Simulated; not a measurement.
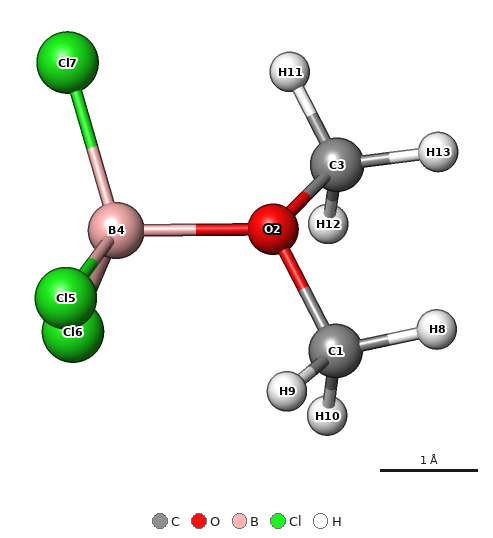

**Figure 1.** The structure as given in the input (ball-and-stick view, seen at a tilt; atoms are numbered from 1 in the order of the input). Bond lengths as drawn: B–Cl 1.81 to 1.83 Å, B–O 1.62 Å, C–H 1.08 to 1.09 Å and C–O 1.44 Å.

Molecular dynamics of C2H6BCl3O (part 1 of 2)

The run: molecular dynamics of C2H6BCl3O. Method and program: RKS PBE-d3bj/def2-SVP.

The geometry comes from this level: PBE0-D4/def2-TZVP. Figures and captions count atoms from 1; the log counts them from 0 in places.

Output:
```
Functional definition: PBE
  name "PBE"
  cite "Perdew, Burke & Ernzerhof, Phys. Rev. Lett. 77, 3865 (1996) doi:10.1103/PhysRevLett.77.3865"
  parent pbe
  parameter kappa = 0.804
  parameter beta = 0.06672455060314922
  exchange = pbe_x(kappa = kappa, mu = beta*pi^2/3)
  correlation = pbe_c(beta = beta)
1546 factors; their error is unknown
mean field evaluation 1: about -42424.0602 eV, gradient 4.6e1 eV
mean field evaluation 2: about -42420.3427 eV, gradient 5.9e1 eV
mean field evaluation 4: about -42429.2815 eV, gradient 4.7e0 eV
mean field evaluation 8: about -42429.3194 eV, gradient 1.1e-1 eV
mean field evaluation 16: about -42429.2458 eV, gradient 1.2e-4 eV
mean field -42429.24584336 eV, -1559.2460251676 hartree, gradient 2.0e-5 eV, S^2 0.000000; 0 other end points of the search recorded, 0 dependent functions left out
the calculation of the forces begins
reference -42429.24587795 eV, -1559.2460264390 hartree; 41, 41 occupied and 99, 99 virtual orbitals, 1546 factors
md step     0: t =     0.00 fs  T =   300.0 K  F+E_penalty+E_count = -42429.66651478 eV  E_kin = 0.426558 eV  conserved = -42429.23995678 eV  (28 SCF iters)
these checks for a lower state are left out or cut short: starts, cluster_reference, orbital_swaps, neighbouring_geometries, increment
1546 factors; their error is unknown
mean field -42429.19592040 eV, -1559.2441905328 hartree, gradient 1.5e-5 eV, S^2 0.000000; 0 other end points of the search recorded, 0 dependent functions left out
the calculation of the forces begins
reference -42429.19595476 eV, -1559.2441917956 hartree; 41, 41 occupied and 99, 99 virtual orbitals, 1546 factors
md step     1: t =     2.00 fs  T =   270.1 K  F+E_penalty+E_count = -42429.61712097 eV  E_kin = 0.384099 eV  conserved = -42429.23302553 eV  (28 SCF iters, 3 dispersion substeps)
[... from here on the SCF iterations and repeated set-up lines of each step are left out, up to the last step ...]
md step     2: t =     4.00 fs  T =   228.6 K  F+E_penalty+E_count = -42429.56476268 eV  E_kin = 0.325000 eV  conserved = -42429.23979871 eV  (29 SCF iters, 3 dispersion substeps)
md step     3: t =     6.00 fs  T =   164.3 K  F+E_penalty+E_count = -42429.45776623 eV  E_kin = 0.233598 eV  conserved = -42429.22428220 eV  (30 SCF iters, 3 dispersion substeps)
md step     4: t =     8.00 fs  T =   174.5 K  F+E_penalty+E_count = -42429.48022991 eV  E_kin = 0.248128 eV  conserved = -42429.23236875 eV  (30 SCF iters, 3 dispersion substeps)
md step     5: t =    10.00 fs  T =   206.2 K  F+E_penalty+E_count = -42429.53190216 eV  E_kin = 0.293241 eV  conserved = -42429.23918850 eV  (30 SCF iters, 3 dispersion substeps)
md step     6: t =    12.00 fs  T =   220.0 K  F+E_penalty+E_count = -42429.53999774 eV  E_kin = 0.312761 eV  conserved = -42429.22813306 eV  (30 SCF iters, 3 dispersion substeps)
md step     7: t =    14.00 fs  T =   246.2 K  F+E_penalty+E_count = -42429.59388676 eV  E_kin = 0.350026 eV  conserved = -42429.24523140 eV  (30 SCF iters, 3 dispersion substeps)
md step     8: t =    16.00 fs  T =   207.6 K  F+E_penalty+E_count = -42429.52254932 eV  E_kin = 0.295226 eV  conserved = -42429.22920837 eV  (30 SCF iters, 3 dispersion substeps)
md step     9: t =    18.00 fs  T =   192.3 K  F+E_penalty+E_count = -42429.50255425 eV  E_kin = 0.273448 eV  conserved = -42429.23151405 eV  (30 SCF iters, 3 dispersion substeps)
md step    10: t =    20.00 fs  T =   191.7 K  F+E_penalty+E_count = -42429.51074560 eV  E_kin = 0.272612 eV  conserved = -42429.24112373 eV  (29 SCF iters, 3 dispersion substeps)
md step    11: t =    22.00 fs  T =   163.4 K  F+E_penalty+E_count = -42429.45173289 eV  E_kin = 0.232294 eV  conserved = -42429.22304324 eV  (30 SCF iters, 3 dispersion substeps)
md step    12: t =    24.00 fs  T =   186.7 K  F+E_penalty+E_count = -42429.50390992 eV  E_kin = 0.265522 eV  conserved = -42429.24268991 eV  (30 SCF iters, 3 dispersion substeps)
md step    13: t =    26.00 fs  T =   173.0 K  F+E_penalty+E_count = -42429.47238416 eV  E_kin = 0.246024 eV  conserved = -42429.23146008 eV  (30 SCF iters, 3 dispersion substeps)
md step    14: t =    28.00 fs  T =   172.1 K  F+E_penalty+E_count = -42429.46678246 eV  E_kin = 0.244696 eV  conserved = -42429.22803954 eV  (30 SCF iters, 3 dispersion substeps)
md step    15: t =    30.00 fs  T =   207.6 K  F+E_penalty+E_count = -42429.53157709 eV  E_kin = 0.295145 eV  conserved = -42429.24341881 eV  (30 SCF iters, 3 dispersion substeps)
md step    16: t =    32.00 fs  T =   190.8 K  F+E_penalty+E_count = -42429.49003399 eV  E_kin = 0.271329 eV  conserved = -42429.22685533 eV  (30 SCF iters, 3 dispersion substeps)
md step    17: t =    34.00 fs  T =   198.9 K  F+E_penalty+E_count = -42429.51431423 eV  E_kin = 0.282754 eV  conserved = -42429.24093499 eV  (29 SCF iters, 3 dispersion substeps)
md step    18: t =    36.00 fs  T =   168.4 K  F+E_penalty+E_count = -42429.46636306 eV  E_kin = 0.239433 eV  conserved = -42429.23753806 eV  (29 SCF iters, 3 dispersion substeps)
md step    19: t =    38.00 fs  T =   111.4 K  F+E_penalty+E_count = -42429.37100596 eV  E_kin = 0.158413 eV  conserved = -42429.22421490 eV  (29 SCF iters, 3 dispersion substeps)
md step    20: t =    40.00 fs  T =   119.0 K  F+E_penalty+E_count = -42429.39649428 eV  E_kin = 0.169272 eV  conserved = -42429.23976826 eV  (30 SCF iters, 3 dispersion substeps)
md step    21: t =    42.00 fs  T =   105.3 K  F+E_penalty+E_count = -42429.36452964 eV  E_kin = 0.149739 eV  conserved = -42429.22831998 eV  (30 SCF iters, 3 dispersion substeps)
md step    22: t =    44.00 fs  T =   134.6 K  F+E_penalty+E_count = -42429.41053328 eV  E_kin = 0.191361 eV  conserved = -42429.23384958 eV  (29 SCF iters, 3 dispersion substeps)
md step    23: t =    46.00 fs  T =   166.9 K  F+E_penalty+E_count = -42429.46467908 eV  E_kin = 0.237240 eV  conserved = -42429.24366326 eV  (30 SCF iters, 3 dispersion substeps)
md step    24: t =    48.00 fs  T =   131.8 K  F+E_penalty+E_count = -42429.39520816 eV  E_kin = 0.187333 eV  conserved = -42429.22571860 eV  (30 SCF iters, 3 dispersion substeps)
md step    25: t =    50.00 fs  T =   139.7 K  F+E_penalty+E_count = -42429.41720442 eV  E_kin = 0.198662 eV  conserved = -42429.23795508 eV  (30 SCF iters, 3 dispersion substeps)
md step    26: t =    52.00 fs  T =   119.9 K  F+E_penalty+E_count = -42429.38503060 eV  E_kin = 0.170537 eV  conserved = -42429.23549683 eV  (30 SCF iters, 3 dispersion substeps)
md step    27: t =    54.00 fs  T =   108.1 K  F+E_penalty+E_count = -42429.35389602 eV  E_kin = 0.153696 eV  conserved = -42429.22268678 eV  (29 SCF iters, 3 dispersion substeps)
md step    28: t =    56.00 fs  T =   159.8 K  F+E_penalty+E_count = -42429.44644776 eV  E_kin = 0.227144 eV  conserved = -42429.24364458 eV  (30 SCF iters, 3 dispersion substeps)
md step    29: t =    58.00 fs  T =   159.9 K  F+E_penalty+E_count = -42429.42751424 eV  E_kin = 0.227296 eV  conserved = -42429.22687007 eV  (30 SCF iters, 3 dispersion substeps)
md step    30: t =    60.00 fs  T =   194.3 K  F+E_penalty+E_count = -42429.47998574 eV  E_kin = 0.276272 eV  conserved = -42429.23303545 eV  (30 SCF iters, 3 dispersion substeps)
md step    31: t =    62.00 fs  T =   218.8 K  F+E_penalty+E_count = -42429.52287436 eV  E_kin = 0.311147 eV  conserved = -42429.24426232 eV  (29 SCF iters, 3 dispersion substeps)
md step    32: t =    64.00 fs  T =   188.4 K  F+E_penalty+E_count = -42429.45220350 eV  E_kin = 0.267940 eV  conserved = -42429.22004860 eV  (29 SCF iters, 3 dispersion substeps)
md step    33: t =    66.00 fs  T =   214.3 K  F+E_penalty+E_count = -42429.50823081 eV  E_kin = 0.304664 eV  conserved = -42429.24266231 eV  (29 SCF iters, 3 dispersion substeps)
md step    34: t =    68.00 fs  T =   195.6 K  F+E_penalty+E_count = -42429.46548638 eV  E_kin = 0.278069 eV  conserved = -42429.22996306 eV  (30 SCF iters, 3 dispersion substeps)
md step    35: t =    70.00 fs  T =   187.4 K  F+E_penalty+E_count = -42429.44844830 eV  E_kin = 0.266489 eV  conserved = -42429.22781506 eV  (30 SCF iters, 3 dispersion substeps)
md step    36: t =    72.00 fs  T =   202.4 K  F+E_penalty+E_count = -42429.48227917 eV  E_kin = 0.287720 eV  conserved = -42429.24387165 eV  (30 SCF iters, 3 dispersion substeps)
md step    37: t =    74.00 fs  T =   160.2 K  F+E_penalty+E_count = -42429.39685220 eV  E_kin = 0.227852 eV  conserved = -42429.22160436 eV  (30 SCF iters, 3 dispersion substeps)
md step    38: t =    76.00 fs  T =   170.3 K  F+E_penalty+E_count = -42429.42162168 eV  E_kin = 0.242211 eV  conserved = -42429.23510183 eV  (29 SCF iters, 3 dispersion substeps)
md step    39: t =    78.00 fs  T =   182.3 K  F+E_penalty+E_count = -42429.43310867 eV  E_kin = 0.259203 eV  conserved = -42429.23297423 eV  (30 SCF iters, 3 dispersion substeps)
md step    40: t =    80.00 fs  T =   189.9 K  F+E_penalty+E_count = -42429.43341713 eV  E_kin = 0.270000 eV  conserved = -42429.22612737 eV  (30 SCF iters, 3 dispersion substeps)
md step    41: t =    82.00 fs  T =   224.6 K  F+E_penalty+E_count = -42429.49520290 eV  E_kin = 0.319372 eV  conserved = -42429.24266826 eV  (30 SCF iters, 3 dispersion substeps)
md step    42: t =    84.00 fs  T =   188.9 K  F+E_penalty+E_count = -42429.42653238 eV  E_kin = 0.268536 eV  conserved = -42429.22899999 eV  (30 SCF iters, 3 dispersion substeps)
md step    43: t =    86.00 fs  T =   154.7 K  F+E_penalty+E_count = -42429.37548127 eV  E_kin = 0.219936 eV  conserved = -42429.23006336 eV  (30 SCF iters, 3 dispersion substeps)
md step    44: t =    88.00 fs  T =   139.7 K  F+E_penalty+E_count = -42429.35423014 eV  E_kin = 0.198659 eV  conserved = -42429.23315929 eV  (30 SCF iters, 3 dispersion substeps)
md step    45: t =    90.00 fs  T =   128.8 K  F+E_penalty+E_count = -42429.32411635 eV  E_kin = 0.183106 eV  conserved = -42429.22145610 eV  (30 SCF iters, 3 dispersion substeps)
md step    46: t =    92.00 fs  T =   186.7 K  F+E_penalty+E_count = -42429.41725891 eV  E_kin = 0.265531 eV  conserved = -42429.23559521 eV  (29 SCF iters, 3 dispersion substeps)
md step    47: t =    94.00 fs  T =   222.1 K  F+E_penalty+E_count = -42429.46073801 eV  E_kin = 0.315786 eV  conserved = -42429.23328920 eV  (29 SCF iters, 3 dispersion substeps)
md step    48: t =    96.00 fs  T =   231.3 K  F+E_penalty+E_count = -42429.46588615 eV  E_kin = 0.328864 eV  conserved = -42429.23032018 eV  (30 SCF iters, 3 dispersion substeps)
md step    49: t =    98.00 fs  T =   235.7 K  F+E_penalty+E_count = -42429.47426032 eV  E_kin = 0.335104 eV  conserved = -42429.23754731 eV  (30 SCF iters, 3 dispersion substeps)
these checks for a lower state are left out or cut short: starts, cluster_reference, orbital_swaps, neighbouring_geometries, increment
1546 factors; their error is unknown
mean field -42428.98107476 eV, -1559.2362951012 hartree, gradient 1.8e-5 eV, S^2 0.000000; 0 other end points of the search recorded, 0 dependent functions left out
the calculation of the forces begins
reference -42428.98110944 eV, -1559.2362963756 hartree; 41, 41 occupied and 99, 99 virtual orbitals, 1546 factors
1546 factors; their error is unknown
mean field evaluation 416: about -42429.0561 eV, gradient 2.9e-1 eV
mean field -42428.98107476 eV, -1559.2362951012 hartree, gradient 1.8e-5 eV, S^2 0.000000; 1 other end points of the search recorded, 0 dependent functions left out
the calculation of the forces begins
reference -42428.98110944 eV, -1559.2362963756 hartree; 41, 41 occupied and 99, 99 virtual orbitals, 1546 factors
md step    50: t =   100.00 fs  T =   195.2 K  F+E_penalty+E_count = -42429.40028056 eV  E_kin = 0.277594 eV  conserved = -42429.22575717 eV  (30 SCF iters, 3 dispersion substeps)
```

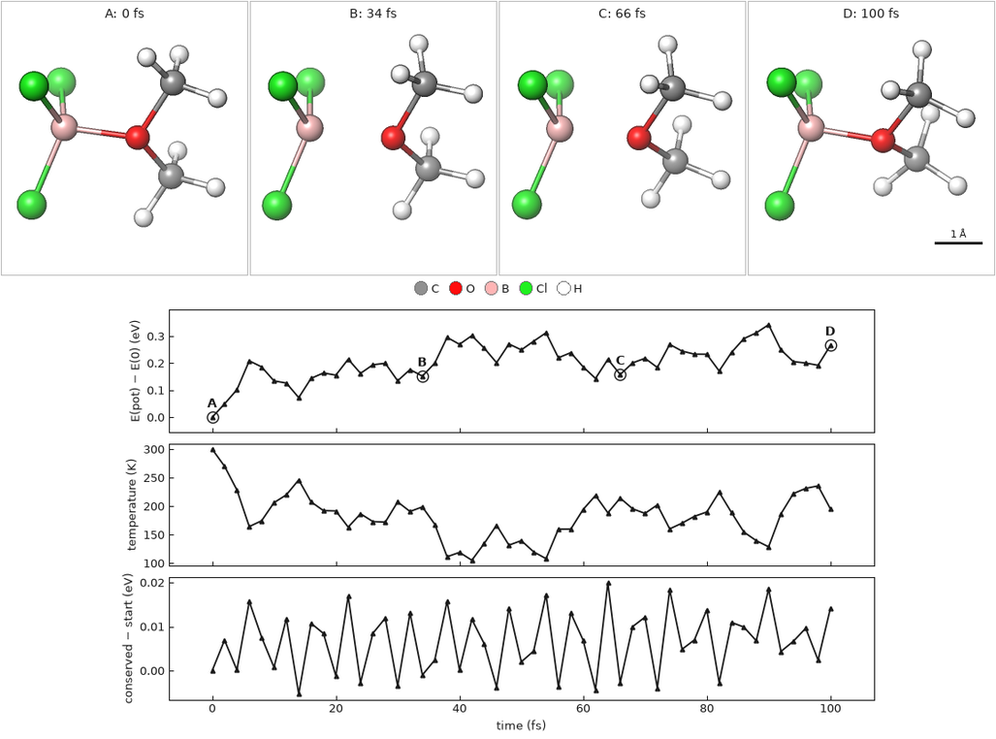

**Figure 2.** Frames of the molecular dynamics (ball-and-stick, seen at a tilt) above the curves, on which the letters mark them. The trajectory kept here has 51 frames over 100 fs. The temperature starts at 300 K, ranges from 105 to 300 K and averages 181 K over the second half. The potential energy ends 0.266 eV above its first value. The conserved quantity stays within 0.025 eV. After an unweighted best fit of the last frame on the first, the root-mean-square displacement is 0.35 Å, and Cl6 has moved furthest (0.65 Å).

The run behind this (13 atoms in its input) took 86 s (wall time) on 4 threads of Arm Neoverse V2. Command: `dft run in.yaml --threads 4 --pin off --events-out ev --progress --plain --max-ram 11315MiB`. The host was shared with other jobs. The program was a development build.
